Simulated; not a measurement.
# Charge state +1 of La_Zn in ZnS (F-43m), part 2 of 2

How does the lattice of ZnS (F-43m) respond to La_Zn at charge +1, and which states lie at the filling edge? The model is a cell of 54 host atoms with 1 Zn taken out and 1 La put in.

Plane-wave PAW DFT, r2SCAN; relaxation and single points of a defect supercell at fixed charge in a uniform background.

So far: Starting point; Geometry, r2SCAN.

### Step 3. Single point

Level of this step: plane-wave PAW DFT, r2SCAN; single point of a charged defect supercell on the structure relaxed with r2SCAN; PAW set soft_1.

The relaxed structure is kept and the sampling changed to a 2×2×2 shifted mesh. This run also reports how far each state near the gap is spread.

The sampling is now a 2×2×2 shifted mesh.

Contents of qp1.point/input.yaml:

```yaml
crystal:
  checkpoint: "../qp1.relax.run"
  host: checkpoint
total_charge: 1
basis:
  ecutwfc: 500
  xc_grid: 2
hamiltonian:
  xc: r2scan
  pseudopotentials: { kind: paw, paw: { folder: soft_1 } }
kpoints:
  mp_grid: { grid: [2, 2, 2], shift: [0.5, 0.5, 0.5] }
scf:
  occupations: { method: fermi_dirac, width: 0.01 }
  max_iter: 100
output:
  forces: true
  eigenvalues: true
  charged_corrections:
    epsilon: 6.09
    static_epsilon: 9.21
    defect_position: [0.666667, 0.333333, 0.666667]
  eigenstates: { localisation: true }
  populations: true
  band_densities: [{ bands: [v1, v1] }, { bands: [c1, c1] }]
  write_density: true
  write_potential: true
  volumetric_format: npy
  elf: true
checkpoint:
  read: "../qp1.relax.run"
  write: "../qp1.point.run"
  compress: false
  write_wavefunctions: false
  write_every: 100000
```

The run is started by

```
$ dft run input.yaml --threads 8 --pin off --max-ram 15073MiB --backend cpu --events-out ev --progress --plain --runs-dir out
```

Numbers of over 12 decimals in the logs are rounded to 6 here.

The program printed:

```text
[...]
crystal.checkpoint: the structure is that of <dir>, a `relax` run, at its step 9: its result, under r2scan at a charge of 1 e; 54 atoms read, 0 with a starting moment; crystal.structure_sha256 for this input is
La: projections on atomic orbitals take those of the free atom [Kr 4d10] 4f0 5s2 5p6 5d1 6s2, of charge +0.00 (hamiltonian.pseudopotentials.projection_atoms); the dataset's partial waves leave at most 1.9e-5 of an orbital's norm unspanned inside its sphere
[...]
Crystal: 54 atoms, lattice volume = 1057.178 Å³
Basis set: ecut = 500 eV, 26813 PW (Γ), exchange–correlation on 180×180×180 points (8 copies of the dense FFT grid, shifted against one another)
Bands: 296, of which v1, the nominal top of the filled ones, is band 242 counted from 1 (241 counted from 0)
Symmetry: 1 space group operations
[...]
k-points: 4 of 8 (time reversal used)
[...]
Stability of the state it starts from, as read at its close in the unpolarized treatment: not read negative (Ritz values of 1 − χ₀K, real part plus size of imaginary part, from 1.1 to 1.3, by its mixing steps under no symmetry)
[...]
SCF iter   8: F=-117251.054882 eV  HF=-117251.054882 eV  |F-HF|=6.31e-8  |Δ(HF+E_count)|=   2.27e-8  Δρ=2.67e-6  dr2=5.04e-8  dr2_τ=6.38e-10  ethr=2.07e-11  ⟨swp⟩=17.0  Hψ=11319  notcnv=0
SCF 1 converged in 8 iterations: F = -117251.054882 eV  dr2 = 5.04e-8
[...]
SCF converged after 8 iterations
Free energy (F): -117251.054882 eV
[...]
Internal energy: -117251.054882 eV  (E = F + TS)
E sigma→0 (E₀):  -117251.054882 eV
Fermi energy:    7.380509 eV
[...]
--- Forces (eV/Å), atoms counted from 1 ---
  atom   1  Zn     0.02885000     0.02170406     0.02948020
  atom   2  S     -0.03764973     0.03797149    -0.03965116
  [... 2 atoms left out ...]
  atom   5  Zn     0.01864456     0.03049874     0.00603482
  [... 16 atoms left out ...]
  atom  22  S     -0.06099193    -0.06055182    -0.05950814
  [... 1 atom left out ...]
  atom  24  S     -0.01403965    -0.01474996    -0.03404616
  [... 3 atoms left out ...]
  atom  28  S     -0.01490392    -0.03512985    -0.01467666
  atom  29  Zn     0.02630630     0.03272795     0.03286358
  [... 7 atoms left out ...]
  atom  37  Zn     0.00584525     0.03187458     0.01822911
  [... 2 atoms left out ...]
  atom  40  S     -0.03510738    -0.01536251    -0.01631146
  atom  41  Zn     0.03305717     0.02729869     0.03289711
  [... 3 atoms left out ...]
  atom  45  Zn     0.03350122     0.03436971     0.02607506
  [... 1 atom left out ...]
  atom  47  La    -0.01350259    -0.01310936    -0.01256957
  [... 7 atoms left out ...]
  max |Σ_I F_I| component: 2.63e-4 eV/Å
--- Charged-cell corrections in eV (Makov–Payne, q = +1.000 e, ε = 6.090 of the electrons, 9.210 with the ions) ---
[...]
E_corr1          = +0.335193  (monopole, q²α_M/2εL)
  F Makov-Payne    = n/a  (the rows are of the electrons' constant alone; dft place-levels tells what screens the charge)
[...]
--- Band table (eV) ---
[...]
[... further k-points left out ...]
--- Löwdin populations: 54 sites ---
  site symbol       q [e]
     0     Zn     10.6723
     1      S      7.1144
  [... 2 atoms left out ...]
     4     Zn     10.6631
  [... 16 atoms left out ...]
    21      S      6.9211
  [... 1 atom left out ...]
    23      S      6.8515
  [... 3 atoms left out ...]
    27      S      6.8516
    28     Zn     10.6687
  [... 7 atoms left out ...]
    36     Zn     10.6631
  [... 2 atoms left out ...]
    39      S      6.8516
    40     Zn     10.6687
  [... 3 atoms left out ...]
    44     Zn     10.6687
  [... 1 atom left out ...]
    46     La     10.5695
  [... 7 atoms left out ...]
  spilling = 0.010185 (of n_electrons = 484.000000)
--- Band densities, each state counted as filled ---
  window                                       electrons  max residual (eV)  cut levels
  bands: [v1, v1]                               2.000000             2.1e-9           1
  bands: [c1, c1]                               2.000000             2.9e-4           0
```

It took 81 s on 8 threads of Arm Neoverse V2, shared host; peak memory 7.3 GiB; 10 min of CPU time.

Under r2SCAN at a 2×2×2 shifted mesh the largest force component on this structure is 0.06 eV/Å.

States next to the filling edge at the first k-point, on the run's own zero (eigenstates.tsv). The participation number counts the atoms that a state is spread over, of 54; bands count from 0.

| spin | band | energy (eV) | occupation | participation | largest share on | share |
| --- | --- | --- | --- | --- | --- | --- |
| both | 236 | 5.302 | 2.00 | 27.6 | S2 | 0.07 |
| both | 237 | 5.304 | 2.00 | 41.4 | S14 | 0.05 |
| both | 238 | 5.440 | 2.00 | 33.4 | S28 | 0.07 |
| both | 239 | 5.441 | 2.00 | 33.4 | S24 | 0.06 |
| both | 240 | 5.809 | 2.00 | 40.2 | S14 | 0.04 |
| both | 241 | 5.809 | 2.00 | 40.2 | S14 | 0.04 |
| both | 242 | 8.945 | 0.00 | 31.3 | La47 | 0.13 |
| both | 243 | 9.353 | 0.00 | 3.2 | La47 | 0.55 |
| both | 244 | 9.412 | 0.00 | 3.8 | La47 | 0.50 |
| both | 245 | 9.412 | 0.00 | 3.8 | La47 | 0.50 |
| both | 246 | 9.530 | 0.00 | 1.5 | La47 | 0.80 |

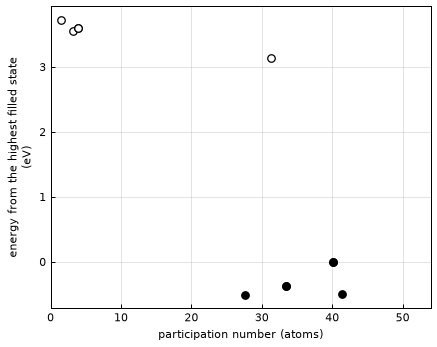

States next to the filling edge at the first k-point: energy against spread. Filled marks are occupied, open marks empty.

Under r2SCAN at the first k-point of a 2×2×2 shifted mesh, the highest filled state is spread over 40 of 54 atoms, and the lowest empty one, 3.14 eV above it, is spread over 31 of 54 atoms.

Valence electrons by atom (Löwdin), nearest atoms first, with the excess over far atoms of the same element, which can also hold differences between inequivalent host sites (the log counts sites from 0):

| atom | distance from the centre (Å) | electrons | excess |
| --- | --- | --- | --- |
| La47 | 0.75 | 10.569 | - |
| S22 | 2.10 | 6.921 | -0.197 |
| S24 | 2.80 | 6.852 | -0.267 |
| S40 | 2.81 | 6.852 | -0.267 |
| S28 | 2.81 | 6.852 | -0.267 |
| Zn41 | 3.70 | 10.669 | -0.003 |
| Zn29 | 3.71 | 10.669 | -0.003 |
| Zn45 | 3.71 | 10.669 | -0.003 |

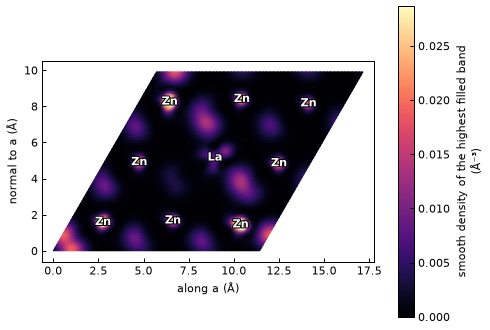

Smooth density of the highest filled band in the ac plane at fractional y = 0.333, through the centre, with atoms of Zn and La within 0.45 Å of it.

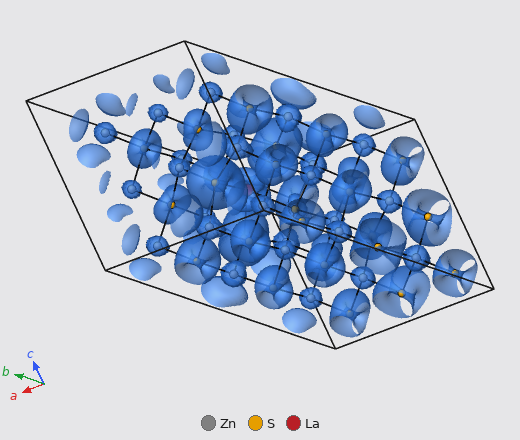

Surface of smooth density of the highest filled band = 0.0039 Å⁻³, which holds about 70 % of the integral of its size.

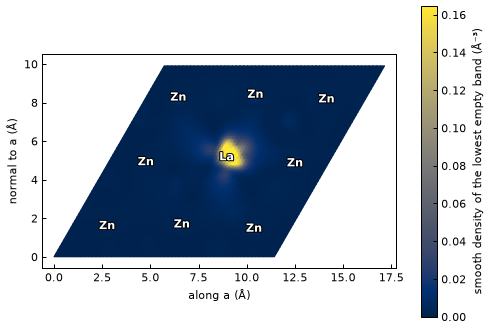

Smooth density of the lowest empty band in the ac plane at fractional y = 0.333, through the centre, with atoms of Zn and La within 0.45 Å of it.

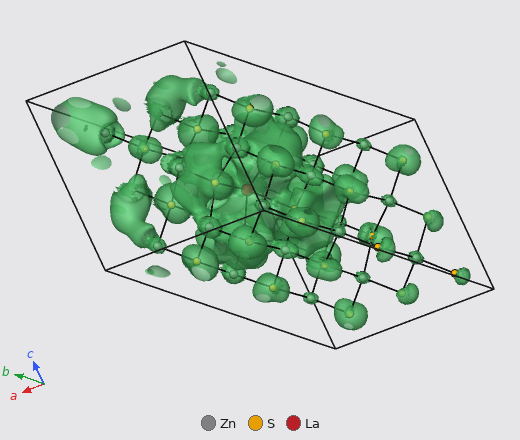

Surface of smooth density of the lowest empty band = 0.0019 Å⁻³, which holds about 70 % of the integral of its size.

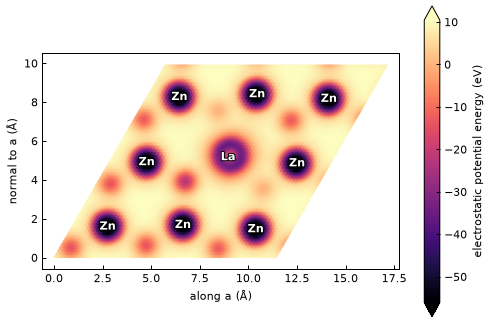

Electrostatic potential energy in the ac plane at fractional y = 0.333, through the centre, with atoms of Zn and La within 0.45 Å of it. With pseudopotentials it is smooth inside the atoms' cores, unlike the true potential.

From the caveats of place-levels on the r2SCAN run of this state at a 2×2×2 shifted mesh, each cut to its opening words:

- charge +1: it parts from the run at its places by a charge that spreads by about 2 Å along one vector (1.6 Å or more is wide), by its potential at epsilon 6.09, taken for [...]
- charge +1: its alignment with the host at atomic sites is doubtful: the mean over the far sites moves by +0.0710 eV from their farther parts to their nearer, more than [...]

### Step 4. Results

```
charge                                                                 : +1
total moment                                                           : none, the run has no spin polarisation
energy gained in the first finished relaxation of this state as set up : 4.43 eV, from the randomly displaced start
largest displacement from the ideal sites                              : 0.75 Å
neighbours of La47                                                     : S 2.67, S 2.67, S 2.67, S 2.86, Zn 3.42, Zn 3.42, Zn 3.42 Å
move of La47 off its site                                              : 0.75 Å
highest filled state at the first k-point                              : spread over 40 of 54 atoms
lowest empty state at the first k-point                                : 3.14 eV above it, spread over 31 of 54 atoms
```

At charge +1 the cell relaxes by 4.43 eV from its start (a figure that depends in part on that start) in its first finished relaxation; after the last one (r2SCAN) atoms stand up to 0.75 Å from the ideal sites; at the first k-point the highest filled state is spread over 40 of 54 atoms and the lowest empty one lies 3.14 eV above it. place-levels (r2SCAN) holds charge +1 at 0 μB, and puts (+1/0) at 2.70 eV (with band filling) above the valence top, with a gap of 2.70 eV. The energy fell by 4.428 eV from the randomly displaced start; against the sites as typed, La47 ends farthest off, by 0.75 Å, once the mean shift is taken out. La47 ends 0.75 Å from where it was put, so the defect's name tells the start alone. Against a neutral run at the same places, place-levels reads the difference in charge as wide (2.00 Å where it is widest against the cell, wide from 1.62 Å); the carrier so read can be that of either run. Keep in mind: r2SCAN makes the gap too small and tends to spread out bound carriers; spin–orbit coupling, which can matter with heavy atoms, is left out.

[Logs are printed without paths, hosts, clocks, repeated set-up lines and the standing remarks that a program may print on its own settings, such as how far it seeks lower states.]

[Hosts, paths, dates, database ids (printed as entryN), source tags and the programs' standing remarks are cut or masked in the printed files.]

[A defect's name tells the site on which it was built; relaxed atoms can leave that site.]

[For some hosts the program warned that the k-mesh of the response run may be too coarse for force constants and the static dielectric constant; such warnings are not shown here.]
